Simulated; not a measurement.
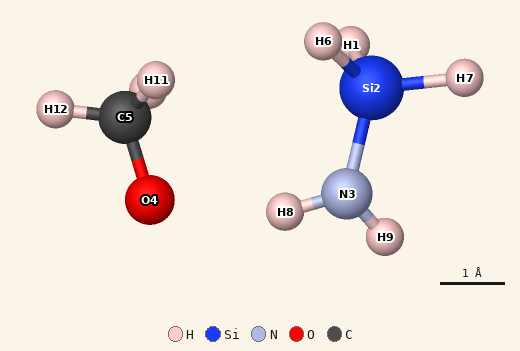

The structure (ball-and-stick view, seen on its broad side; atoms are numbered from 1 in the order of the input).

**CH8NOSi: single-point calculation**

The run: single-point calculation of CH8NOSi, multiplicity 2. Method and program: UKS PBE0-D4/def2-TZVPP.

The geometry is the reactant side of a reaction. The reaction was set up to form H1–O4 and to break H1–Si2 (atoms counted from 1 in the order of the input); sticks are drawn by distance alone. The geometry comes from this level: PBE0-D4/def2-TZVP.

Input:
```yaml
crystal:
  periodic: [false, false, false]
  atoms:
    - {symbol: H, position_ang: [0.612720, 2.095214, -0.130899]}
    - {symbol: Si, position_ang: [1.453049, 0.980437, 0.411192]}
    - {symbol: N, position_ang: [1.572933, -0.419222, -0.568991]}
    - {symbol: O, position_ang: [-1.363918, -1.454880, -0.807096]}
    - {symbol: C, position_ang: [-2.073856, -0.688473, 0.058616]}
    - {symbol: H, position_ang: [0.841040, 0.597036, 1.713025]}
    - {symbol: H, position_ang: [2.818938, 1.523449, 0.629218]}
    - {symbol: H, position_ang: [0.741745, -0.967923, -0.747161]}
    - {symbol: H, position_ang: [2.186556, -0.413787, -1.367452]}
    - {symbol: H, position_ang: [-2.114383, 0.318277, -0.404140]}
    - {symbol: H, position_ang: [-1.563570, -0.546860, 1.022738]}
    - {symbol: H, position_ang: [-3.111254, -1.023271, 0.190951]}
basis:
  gaussian: {orbitals: def2-TZVPP}
magnetization: {spin_polarized: true, initial_magnetization: 1}
hamiltonian: {xc: pbe0, dispersion: d4}
output: {orbitals: {seedname: orbitals}}
```

Hardware: 8 threads of AMD EPYC, 23 GiB of memory available, shared host.

Command:
```bash
dft run in.yaml --threads 8 --pin off --events-out ev --progress --plain --max-ram 19148MiB
```

The program's output:
```
Functional definition: PBE0
  name "PBE0"
  cite "Adamo & Barone, J. Chem. Phys. 110, 6158 (1999) doi:10.1063/1.478522"
  cite "Perdew, Burke & Ernzerhof, Phys. Rev. Lett. 77, 3865 (1996) doi:10.1103/PhysRevLett.77.3865"
  parent pbe
  parameter a = 0.25
  parameter kappa = 0.804
  parameter beta = 0.06672455060314922
  exchange = (1 - a)*pbe_x(kappa = kappa, mu = beta*pi^2/3) + a*exact_x
  correlation = pbe_c(beta = beta)
1249 factors; their error is unknown
mean field evaluation 1: about -12565.7207 eV, gradient 4.6e1 eV
mean field evaluation 2: about -12555.7687 eV, gradient 6.2e1 eV
mean field evaluation 4: about -12573.8362 eV, gradient 3.6e0 eV
mean field evaluation 8: about -12573.8934 eV, gradient 1.2e-1 eV
mean field evaluation 16: about -12573.9128 eV, gradient 2.9e-3 eV
mean field evaluation 32: about -12573.9128 eV, gradient 1.6e-5 eV
mean field -12573.91281882 eV, -462.0827731876 hartree, gradient 1.2e-5 eV, S^2 0.754266; 2 other end points of the search recorded, 0 dependent functions left out
reference -12573.91285271 eV, -462.0827744327 hartree; 22, 21 occupied and 225, 226 virtual orbitals, 1249 factors
Total energy: -12574.06048807 eV, -462.0881999323 hartree
```

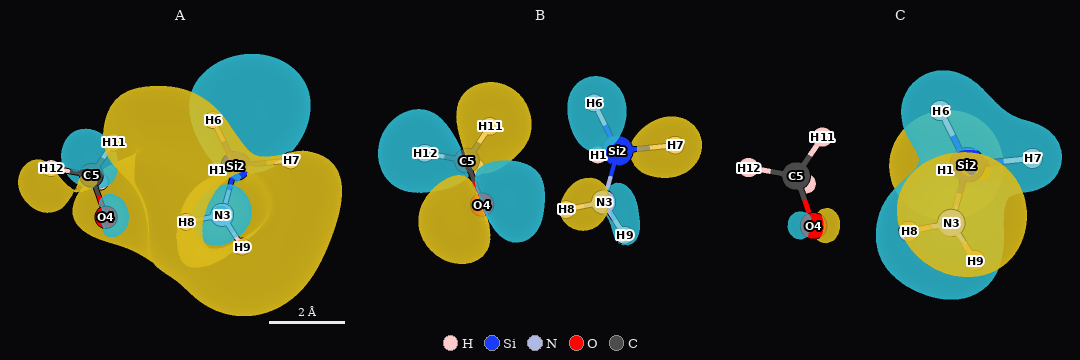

Three frontier orbitals at ±0.05 Å⁻³ᐟ² (yellow and cyan are the two phases). B is the HOMO−1 (α) (−8.67 eV). C is the HOMO (α) (−7.21 eV). A is the LUMO (α) (0.46 eV). By Hirshfeld shares it lies mainly on Si2 (40 %), H9 (10 %) and N3 (10 %). The HOMO–LUMO gap is 7.67 eV between the orbital energies.

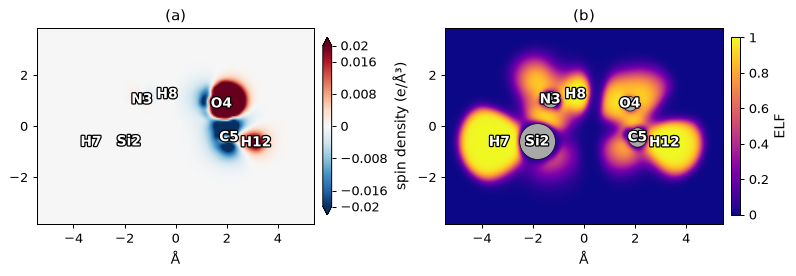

(a) spin density (α minus β); (b) ELF on the plane of atoms Si2, N3 and H8. Grey discs, where drawn, cover atomic cores. The section cuts through Si, N, O, C and H sites. O4···H8 (2.16 Å): the ELF is only about 0.05 between them; a closed-shell contact with the geometry of a hydrogen bond. Si–N (1.71 Å): the ELF peaks at about 0.90 between the atoms (a shared but strongly polarised pair). N–H (1.01 Å): the ELF climbs to about 1 towards the hydrogen, as it does in any bond to H (a covalent bond by its length). C–H (1.10 Å): the ELF climbs to about 1 towards the hydrogen (a covalent bond by its length). The unpaired spin (1 electron) lies mostly on O4 (about 0.8) and H10 (about 0.1), in electrons by Hirshfeld's partition.

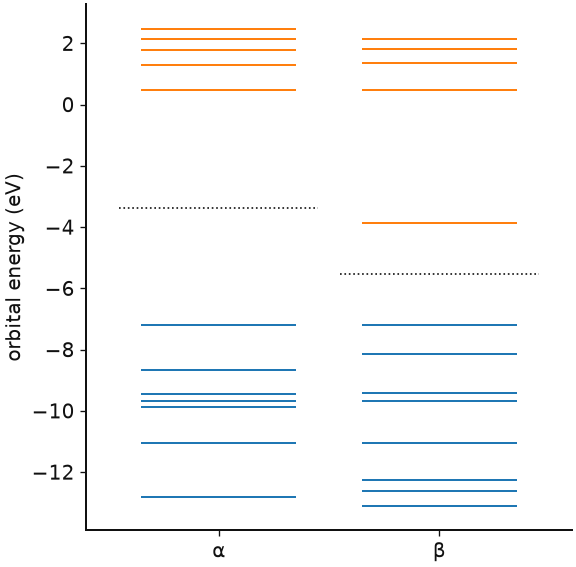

Orbital energies near the frontier for α and β spins; the dotted line parts filled from empty levels, and levels within 0.02 eV of each other stand side by side. α: highest filled −7.21 eV, lowest empty 0.46 eV, 7.67 eV apart; β: highest filled −7.20 eV, lowest empty −3.87 eV, 3.33 eV apart.

Summary:

- outcome: converged
- total energy: −12574.0605 eV
- mean-field energy: −12573.9129 eV
- dispersion energy: −0.1476 eV
- ⟨S²⟩: 0.754
- SCF solution under orbital rotations: stable
- HOMO (either spin): −7.20 eV
- LUMO (either spin): −3.87 eV
- wall time: 6.5 s (CPU time 43 s)
- peak memory: 1 GiB
